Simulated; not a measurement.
MgCu4Cl2O6: field-gradient calculation

MgCu4Cl2O6 (C2/m, 13 atoms in the cell), computed with DFT, PBE, plane-wave PAW, default files, scalar-relativistic, no spin polarisation.

The structure derives from a Materials Project entry. Figures and captions count atoms from 1; the log counts them from 0 in places.

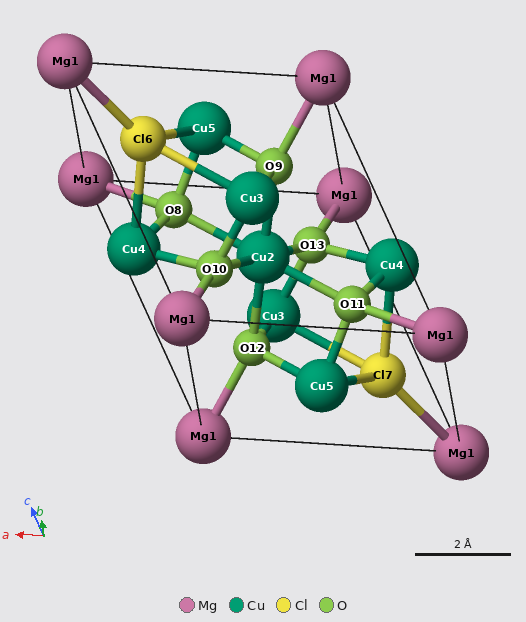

*The structure (ball-and-stick view of the reduced cell, seen at an oblique angle; atoms are numbered from 1 in the order of the input).*

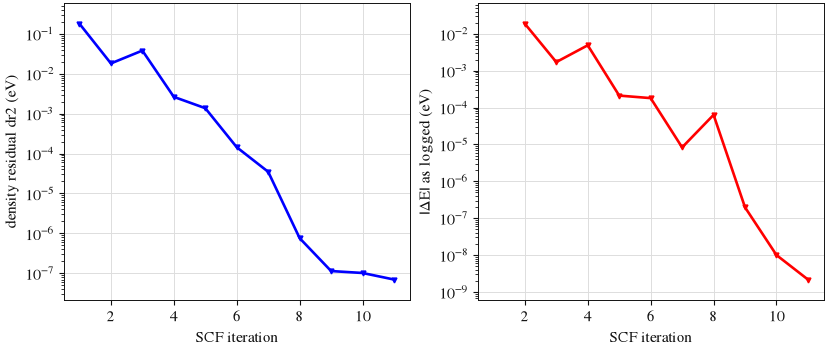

*Convergence of the self-consistent field: density residual dr2 and size of the energy change against the SCF iteration.*

The residual comes down, with one marked jump up, by a factor of about 2, at step 3.

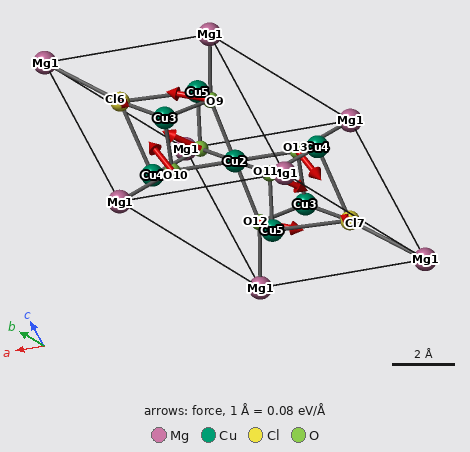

*Forces on the atoms as red arrows (ball-and-stick view of the reduced cell, seen at an oblique angle; atoms are numbered from 1 in the order of the input).*

The largest act on O9, O12 (0.12 eV/Å); O8, O10, O11, O13 (0.12 eV/Å). The geometry is not a stationary point of this energy.

The input that produced these results follows, with the program's output.

Input file:
```yaml
crystal:
  lattice:
    - [5.082523721, -3.11098469, 0.0]
    - [5.082523721, 3.11098469, 0.0]
    - [-3.147550238, 0.0, 5.0311771773]
  atoms:
    - { symbol: Mg, position: [0.0, 0.0, 0.0] }
    - { symbol: Cu, position: [0.5, 0.5, 0.5] }
    - { symbol: Cu, position: [0.0, 0.5, 0.5] }
    - { symbol: Cu, position: [0.5, 0.5, 0.0] }
    - { symbol: Cu, position: [0.5, 0.0, 0.5] }
    - { symbol: Cl, position: [0.1980635, 0.1980635, 0.802109] }
    - { symbol: Cl, position: [0.8019365, 0.8019365, 0.197891] }
    - { symbol: O, position: [0.675445, 0.251654, 0.747218] }
    - { symbol: O, position: [0.250452, 0.250452, 0.322531] }
    - { symbol: O, position: [0.251654, 0.675445, 0.747218] }
    - { symbol: O, position: [0.324555, 0.748346, 0.252782] }
    - { symbol: O, position: [0.749548, 0.749548, 0.677469] }
    - { symbol: O, position: [0.748346, 0.324555, 0.252782] }
kpoints:
  mp_grid: { grid: [7, 7, 7] }
scf:
  occupations: { method: fermi_dirac, width: 0.05 }
hamiltonian:
  xc: pbe
  pseudopotentials: { kind: paw }
output:
  forces: true
  stress: true
  populations: true
  efg:
    quadrupole_moments_barn: { Mg: 0.1994, Cu: -0.22, Cl: -0.08112, O: -0.02558 }
    contact_densities: true
```

Run as:
```bash
dft run input.yaml --threads 1 --pin off --max-ram 3072MiB --backend cpu --events-out ev --progress --plain --runs-dir out
```

The program's output:
```
Engine: dft, aarch64-unknown-linux-gnu
Pseudopotentials: kind: paw
Pseudopotential: Mg, paw, valence charge 10, recommended cutoff 420 eV (normal), Mg.paw
Pseudopotential: Cu, paw, valence charge 19, recommended cutoff 420 eV (normal), Cu.paw
Pseudopotential: Cl, paw, valence charge 7, recommended cutoff 420 eV (normal), Cl.paw
Pseudopotential: O, paw, valence charge 6, recommended cutoff 420 eV (normal), O.paw
Functional definition: PBE
  parameter kappa = 0.804
  parameter beta = 0.06672455060314922
  exchange = pbe_x(kappa = kappa, mu = beta*pi^2/3)
  correlation = pbe_c(beta = beta)
Crystal: 13 atoms, lattice volume = 159.102 Å³
Basis set: ecut = 420 eV, 3103 PW (Γ), exchange–correlation on 80×80×80 points (8 copies of the dense FFT grid, shifted against one another)
Bands: 82, of which v1, the nominal top of the filled ones, is band 68 counted from 1 (67 counted from 0)
Symmetry: 4 space group operations
Space group: C2/m (ITA 12), of the structure as read, at distance tolerance 5.4e-5 Å
k-points: 100 of 343
Non-local potential: Mg, projectors of the file, l = 0: 3, l = 1: 2, l = 2: 1
Non-local potential: Cu, projectors of the file, l = 0: 3, l = 1: 2, l = 2: 3, l = 3: 1
Non-local potential: Cl, projectors of the file, l = 0: 2, l = 1: 2, l = 2: 2
Non-local potential: O, projectors of the file, l = 0: 2, l = 1: 2, l = 2: 1
PAW form: soft (Blöchl's): semilocal exchange-correlation on the pseudo side does not see the compensation charge
PAW one-centre angular grid: Mg, 110 points (default); XC on 64 Gauss nodes
PAW one-centre angular grid: Cu, 590 points (default); XC on 64 Gauss nodes
PAW one-centre angular grid: Cl, 110 points (default); XC on 64 Gauss nodes
PAW one-centre angular grid: O, 110 points (default); XC on 64 Gauss nodes
Initial density: superposition of atomic densities (neutral atoms: chi_scale 0, normalization atom), corrected by the library's trained network
Initial wavefunctions: pseudopotential atomic-orbital guess
Functional: x = pbe(κ = 0.804, μ = 0.2195149727645171), c = pbe(β = 0.06672455060314922)
SCF iter   1: F=—  HF=-33982.250523 eV  |F-HF|=—  |Δ(HF+E_count)|=         —  Δρ=1.03e-2  dr2=1.79e-1  ethr=1.77e-3  ⟨swp⟩=6.0  Hψ=30913  notcnv=0  defer=22
preconditioner: auto → LDOS  [metal: Δε(μ)=0.002 eV  Ē_g=11.554 eV  σ=0.050 eV  W_gap=0.01  n_scr=58 (ndim 8)  ℏωp=28.8 eV  f_vac=0.063  D(μ)=9.24/eV (n_scr^D=94)  β→1.0]
SCF iter   2: F=—  HF=-33982.231658 eV  |F-HF|=—  |Δ(HF+E_count)|=   1.89e-2  Δρ=4.45e-3  dr2=1.81e-2  ethr=1.32e-4  ⟨swp⟩=2.9  Hψ=15183  notcnv=0  defer=264
SCF iter   3: F=—  HF=-33982.229940 eV  |F-HF|=—  |Δ(HF+E_count)|=   1.72e-3  Δρ=5.21e-3  dr2=3.80e-2  ethr=1.33e-5  ⟨swp⟩=2.0  Hψ=15306  notcnv=0  defer=264
SCF iter   4: F=—  HF=-33982.225032 eV  |F-HF|=—  |Δ(HF+E_count)|=   4.91e-3  Δρ=1.14e-3  dr2=2.63e-3  ethr=1.33e-5  ⟨swp⟩=2.0  Hψ=11198  notcnv=0  defer=264
SCF iter   5: F=—  HF=-33982.224820 eV  |F-HF|=—  |Δ(HF+E_count)|=   2.12e-4  Δρ=1.11e-3  dr2=1.37e-3  ethr=1.93e-6  ⟨swp⟩=2.2  Hψ=11287  notcnv=0  defer=264
SCF iter   6: F=—  HF=-33982.224639 eV  |F-HF|=—  |Δ(HF+E_count)|=   1.81e-4  Δρ=3.03e-4  dr2=1.44e-4  ethr=1.01e-6  ⟨swp⟩=2.6  Hψ=12282  notcnv=0  defer=264
SCF iter   7: F=—  HF=-33982.224647 eV  |F-HF|=—  |Δ(HF+E_count)|=   8.34e-6  Δρ=1.54e-4  dr2=3.49e-5  ethr=1.06e-7  ⟨swp⟩=1.8  Hψ=8261  notcnv=0  defer=264
SCF iter   8: F=—  HF=-33982.224711 eV  |F-HF|=—  |Δ(HF+E_count)|=   6.36e-5  Δρ=2.86e-5  dr2=7.60e-7  ethr=2.57e-8  ⟨swp⟩=1.0  Hψ=7944  notcnv=0  defer=264
SCF iter   9: F=—  HF=-33982.224711 eV  |F-HF|=—  |Δ(HF+E_count)|=   1.97e-7  Δρ=9.67e-6  dr2=1.14e-7  ethr=5.59e-10  ⟨swp⟩=2.0  Hψ=11225  notcnv=0  defer=264
SCF iter  10: F=—  HF=-33982.224711 eV  |F-HF|=—  |Δ(HF+E_count)|=   1.00e-8  Δρ=8.65e-6  dr2=1.02e-7  ethr=7.35e-11  ⟨swp⟩=8.2  Hψ=26962  notcnv=0
SCF iter  11: F=-33982.224711 eV  HF=-33982.224711 eV  |F-HF|=6.81e-8  |Δ(HF+E_count)|=   2.17e-9  Δρ=6.99e-6  dr2=6.99e-8  ethr=7.35e-11  ⟨swp⟩=2.8  Hψ=16252  notcnv=0
SCF 1 converged in 11 iterations: F = -33982.224711 eV  dr2 = 6.99e-8
  greatest PAW one-centre occupation: 1.000 electrons in one spin orbital (limit 2), on the Cu atom at site 1 (counted from 0), in its partial waves of l = 0
SCF converged after 11 iterations
Free energy (F): -33982.224711 eV
Harris-Foulkes:  -33982.224711 eV  (|F-HF|=6.81e-8)
Internal energy: -33982.139926 eV  (E = F + TS)
E sigma→0 (E₀):  -33982.182319 eV
Entropy (-TS):   -0.084785 eV (-6.522 meV/atom)
Fermi energy:    7.725800 eV
--- Per-component energies (eV) ---
  E_band       = -2439.467913
  E_kinetic    = 2621.722623
  E_local      = -27032.827049  (includes V_loc(G=0)·N_el)
  E_nonlocal   = 1972.866018
  E_hartree    = 11638.477474
  E_xc         = -1038.427701
  E_vxc        = -1300.999472  (∫ρ·V_xc dr)
  E_paw        = -9174.847867  (= ΣΔE_a)
  E_vpaw       = -1977.215708  (= ΣTr[D̂ρ^β])
  E_aug_tail   = 0.015110  (compensation charges beyond the density's cutoff)
  E_ewald      = -12969.118534
  E_smearing   = -0.084785  (= −TS)
  E_closure    = -0.000000  (closes the sum)
  Σ components = -33982.224711   (vs F -33982.224711, Δ=0.00e0)
--- Forces (eV/Å), atoms counted from 1 ---
  atom   1  Mg     0.00000000     0.00000000     0.00000000
  atom   2  Cu     0.00000000     0.00000000     0.00000000
  atom   3  Cu     0.00000000     0.00000000     0.00000000
  atom   4  Cu     0.00000000     0.00000000     0.00000000
  atom   5  Cu     0.00000000     0.00000000     0.00000000
  atom   6  Cl     0.02737613     0.00000000    -0.00981239
  atom   7  Cl    -0.02737613     0.00000000     0.00981239
  atom   8  O     -0.10068095     0.05521318     0.01773386
  atom   9  O     -0.09668520     0.00000000     0.07695072
  atom  10  O     -0.10068095    -0.05521318     0.01773386
  atom  11  O      0.10068095    -0.05521318    -0.01773386
  atom  12  O      0.09668520     0.00000000    -0.07695072
  atom  13  O      0.10068095     0.05521318    -0.01773386
  max |Σ_I F_I| component: 4.16e-17 eV/Å
--- Stress (GPa, compression-positive) ---
        0.220599       0.000000      -0.138036
        0.000000      -0.360802       0.000000
       -0.138036       0.000000      -0.338684
  P = ⅓ Tr σ = -0.1596 GPa (-1.596 kbar)
--- PAW observables at the nuclei: V_zz in 10²¹ V/m², potentials from the cell's mean, atoms counted from 1 ---
  atom   1  Mg V_zz =    +1.223927   η = 0.0923   by run symmetry: allowed   C_q = +5.9011 MHz
            electrostatic potential = -1102.539057 V   contact ρ = 7795.641246 e/Å³
  atom   2  Cu V_zz =    -0.878482   η = 0.1164   by run symmetry: allowed   C_q = +4.6732 MHz
            electrostatic potential = -3753.535295 V   contact ρ = 147542.296109 e/Å³
  atom   3  Cu V_zz =   -11.530396   η = 0.0152   by run symmetry: allowed   C_q = +61.3368 MHz
            electrostatic potential = -3752.565425 V   contact ρ = 147560.334944 e/Å³
  atom   4  Cu V_zz =   -11.823232   η = 0.0233   by run symmetry: allowed   C_q = +62.8946 MHz
            electrostatic potential = -3752.577481 V   contact ρ = 147560.374161 e/Å³
  atom   5  Cu V_zz =   -11.530396   η = 0.0152   by run symmetry: allowed   C_q = +61.3368 MHz
            electrostatic potential = -3752.565425 V   contact ρ = 147560.334944 e/Å³
  atom   6  Cl V_zz =    +8.194728   η = 0.0218   by run symmetry: allowed   C_q = -16.0737 MHz
            electrostatic potential = -1777.692131 V   contact ρ = 24098.321921 e/Å³
  atom   7  Cl V_zz =    +8.194728   η = 0.0218   by run symmetry: allowed   C_q = -16.0737 MHz
            electrostatic potential = -1777.692131 V   contact ρ = 24098.321921 e/Å³
  atom   8  O  V_zz =    +5.204499   η = 0.9949   by run symmetry: allowed   C_q = -3.2191 MHz
            electrostatic potential = -621.885982 V   contact ρ = 2160.208212 e/Å³
  atom   9  O  V_zz =    -5.445156   η = 0.9606   by run symmetry: allowed   C_q = +3.3679 MHz
            electrostatic potential = -621.921614 V   contact ρ = 2160.249197 e/Å³
  atom  10  O  V_zz =    +5.204499   η = 0.9949   by run symmetry: allowed   C_q = -3.2191 MHz
            electrostatic potential = -621.885982 V   contact ρ = 2160.208212 e/Å³
  atom  11  O  V_zz =    +5.204499   η = 0.9949   by run symmetry: allowed   C_q = -3.2191 MHz
            electrostatic potential = -621.885982 V   contact ρ = 2160.208212 e/Å³
  atom  12  O  V_zz =    -5.445156   η = 0.9606   by run symmetry: allowed   C_q = +3.3679 MHz
            electrostatic potential = -621.921614 V   contact ρ = 2160.249197 e/Å³
  atom  13  O  V_zz =    +5.204499   η = 0.9949   by run symmetry: allowed   C_q = -3.2191 MHz
            electrostatic potential = -621.885982 V   contact ρ = 2160.208212 e/Å³
--- Band table (eV; the first three rows and the last of 100) ---
  k-point 0: bands = ["-105.4694", "-105.4691", "-105.4580", "-104.2853", "-66.4722", "-63.1001", "-63.0957", "-63.0915", "-63.0868", "-63.0858", "-63.0817", "-62.2363", "-62.2349", "-62.2142", "-61.7313", "-61.6379", "-61.5969", "-33.2451", "-33.2206", "-33.2178", "-11.1413", "-9.9858", "-9.8916", "-9.8761", "-9.8719", "-9.8557", "-6.0724", "-5.8892", "0.8998", "1.4563", "1.4607", "2.0714", "2.1443", "2.6860", "2.7759", "2.7797", "2.9742", "2.9837", "3.6010", "3.6125", "4.3588", "4.3668", "4.4938", "4.5213", "4.8573", "4.9701", "4.9704", "5.0192", "5.0221", "5.1116", "5.2385", "5.2774", "5.2896", "5.4347", "5.4408", "5.6991", "5.7175", "5.8240", "5.9884", "6.0940", "6.1057", "6.8769", "7.0534", "7.0710", "7.4277", "7.4353", "7.8548", "7.8690", "8.0122", "8.5080", "8.5091", "9.1645", "12.0342", "15.5713", "15.5795", "15.6250", "15.8832", "16.3899", "16.3920", "16.4118", "17.1291", "17.1680"]
  k-point 1: bands = ["-105.4694", "-105.4692", "-105.4580", "-104.2853", "-66.4722", "-63.1000", "-63.0957", "-63.0914", "-63.0867", "-63.0860", "-63.0818", "-62.2363", "-62.2349", "-62.2142", "-61.7313", "-61.6379", "-61.5969", "-33.2451", "-33.2206", "-33.2178", "-11.0998", "-10.0889", "-9.9548", "-9.9021", "-9.8081", "-9.7765", "-6.0701", "-5.9056", "0.9912", "1.5142", "1.5636", "2.0889", "2.1478", "2.6453", "2.7052", "2.8297", "3.0012", "3.0126", "3.5485", "3.6389", "4.0942", "4.2444", "4.4550", "4.5463", "4.7513", "4.7793", "4.9945", "5.0632", "5.1208", "5.2473", "5.2678", "5.3322", "5.3494", "5.4631", "5.4747", "5.6637", "5.8089", "5.8901", "6.0258", "6.1128", "6.1280", "6.7386", "6.9184", "6.9278", "7.4794", "7.5467", "7.7934", "7.8442", "7.9574", "8.4828", "8.4848", "9.0903", "12.3099", "15.3329", "15.6203", "15.7154", "16.0053", "16.2424", "16.5953", "16.6635", "17.0001", "17.1990"]
  k-point 2: bands = ["-105.4694", "-105.4692", "-105.4580", "-104.2853", "-66.4722", "-63.1000", "-63.0956", "-63.0911", "-63.0864", "-63.0864", "-63.0821", "-62.2363", "-62.2349", "-62.2142", "-61.7313", "-61.6379", "-61.5969", "-33.2451", "-33.2206", "-33.2178", "-10.9838", "-10.2798", "-10.0121", "-9.9139", "-9.7494", "-9.7088", "-6.0622", "-5.9440", "1.2271", "1.6379", "1.8571", "2.1386", "2.1647", "2.5955", "2.6006", "2.7901", "3.0353", "3.1259", "3.3760", "3.4968", "3.9104", "3.9994", "4.4613", "4.4679", "4.6143", "4.6658", "4.8850", "5.0940", "5.1206", "5.2384", "5.3218", "5.4193", "5.5119", "5.5549", "5.7019", "5.7104", "5.9097", "6.0156", "6.0804", "6.1413", "6.2276", "6.3983", "6.7200", "6.8201", "7.3927", "7.5934", "7.6832", "7.7650", "7.9235", "8.4231", "8.4644", "8.9242", "12.9691", "14.9751", "15.8608", "15.8858", "15.9690", "16.3083", "16.7401", "17.0767", "17.1504", "17.2859"]
  k-point 99: bands = ["-105.4694", "-105.4692", "-105.4581", "-104.2853", "-66.4722", "-63.0998", "-63.0959", "-63.0915", "-63.0867", "-63.0859", "-63.0817", "-62.2362", "-62.2350", "-62.2142", "-61.7313", "-61.6379", "-61.5969", "-33.2451", "-33.2206", "-33.2178", "-10.9478", "-10.2083", "-9.9560", "-9.9477", "-9.7943", "-9.7927", "-6.1505", "-5.9780", "1.3869", "1.6906", "1.7368", "2.0610", "2.7109", "2.7288", "2.8728", "3.0311", "3.1213", "3.1693", "3.6918", "3.8177", "3.8409", "4.0591", "4.1744", "4.2959", "4.3407", "4.5361", "4.5784", "4.9913", "5.0226", "5.2016", "5.2384", "5.4848", "5.6910", "5.6944", "5.7674", "5.8854", "5.9796", "6.0470", "6.1681", "6.2097", "6.2914", "6.3327", "6.3552", "6.4851", "7.0698", "7.1589", "7.1837", "7.3838", "7.4177", "8.3789", "8.4696", "9.0311", "14.5596", "14.8551", "15.9371", "16.0944", "16.9337", "17.0368", "17.0960", "17.2272", "17.8456", "18.1383"]
--- Löwdin populations: 13 sites ---
  site symbol       q [e]
     0     Mg      8.4273
     1     Cu     17.8457
     2     Cu     17.7538
     3     Cu     17.7565
     4     Cu     17.7538
     5     Cl      7.4270
     6     Cl      7.4270
     7      O      6.8188
     8      O      6.8202
     9      O      6.8188
    10      O      6.8188
    11      O      6.8202
    12      O      6.8188
  spilling = 0.005096 (of n_electrons = 136.000000)
```

File populations.tsv:
```
# site	symbol	l	j	q
# orbitals = lowdin
# n_electrons = 136.000000
# spilling = 0.005096
0	Mg	0_2S	-	1.998220
0	Mg	0_3S	-	0.429228
0	Mg	1_2P	-	5.999881
1	Cu	0_3S	-	1.998125
1	Cu	0_4S	-	0.505234
1	Cu	1_3P	-	5.998959
1	Cu	2_3D	-	9.343431
2	Cu	0_3S	-	1.997016
2	Cu	0_4S	-	0.557679
2	Cu	1_3P	-	5.998593
2	Cu	2_3D	-	9.200541
3	Cu	0_3S	-	1.997011
3	Cu	0_4S	-	0.557916
3	Cu	1_3P	-	5.998596
3	Cu	2_3D	-	9.203013
4	Cu	0_3S	-	1.997016
4	Cu	0_4S	-	0.557679
4	Cu	1_3P	-	5.998593
4	Cu	2_3D	-	9.200541
5	Cl	0_3S	-	1.952744
5	Cl	1_3P	-	5.474278
6	Cl	0_3S	-	1.952744
6	Cl	1_3P	-	5.474278
7	O	0_2S	-	1.872375
7	O	1_2P	-	4.946435
8	O	0_2S	-	1.873540
8	O	1_2P	-	4.946648
9	O	0_2S	-	1.872375
9	O	1_2P	-	4.946435
10	O	0_2S	-	1.872375
10	O	1_2P	-	4.946435
11	O	0_2S	-	1.873540
11	O	1_2P	-	4.946648
12	O	0_2S	-	1.872375
12	O	1_2P	-	4.946435
```

Summary:

```tsv
quantity	value
outcome	converged
space group (tolerance 0.01 Å)	C2/m (12)
electrons treated	136
free energy	−33982.2247 eV
Fermi energy	7.726 eV
pressure	−0.16 GPa
field gradient V_zz (10²¹ V/m²)	Mg 1.22, Cu −0.88, Cu −11.53, Cu −11.82, Cu −11.53, Cl 8.19, Cl 8.19, O 5.20 (the first 8 of 13 sites)
largest force (length of the vector)	0.124 eV/Å
hardware	1 thread of Arm Neoverse N1, 24 GiB of memory available, shared host
wall time	3.7 min
peak memory	1 GiB
```

The run has no spin polarisation, so a magnetic state may lie lower.
